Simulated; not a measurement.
# CoSb₂O₆: which moments are parallel?

CoSb₂O₆ (space group P4₂/mnm, No. 136). Collinear spins, PBEsol+U. Arrows show the moments; their direction in space is only a way to draw them. Other atoms are drawn small. Thin lines mark a cell that repeats in the calculation.

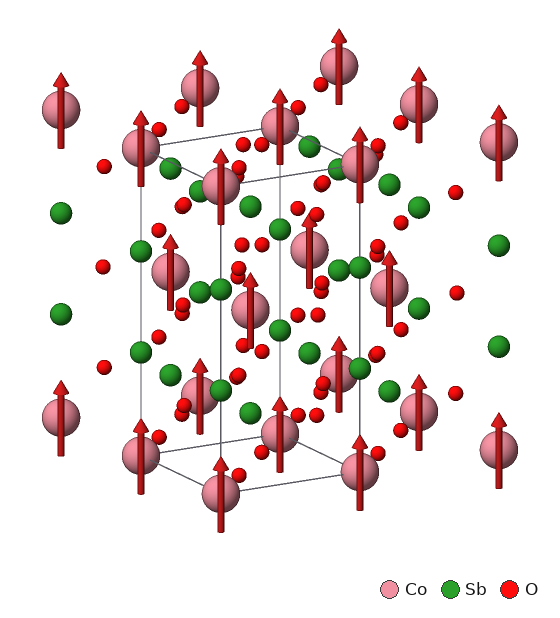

The Co atoms carry 2.55 μB each, as the program attributes them to the atoms. All Co moments point the same way: the order is ferromagnetic. Whether this order is the lowest in energy takes runs of other orders to tell.

The run (SCF, PBEsol+U, spin-polarised, CoSb2O6, 18 atoms, k-mesh 6×6×4, cutoff 420 eV) took 3.1 s on 1 × NVIDIA GB200 (shared by up to 2 runs) with 32 threads of Arm Neoverse V2, shared host.
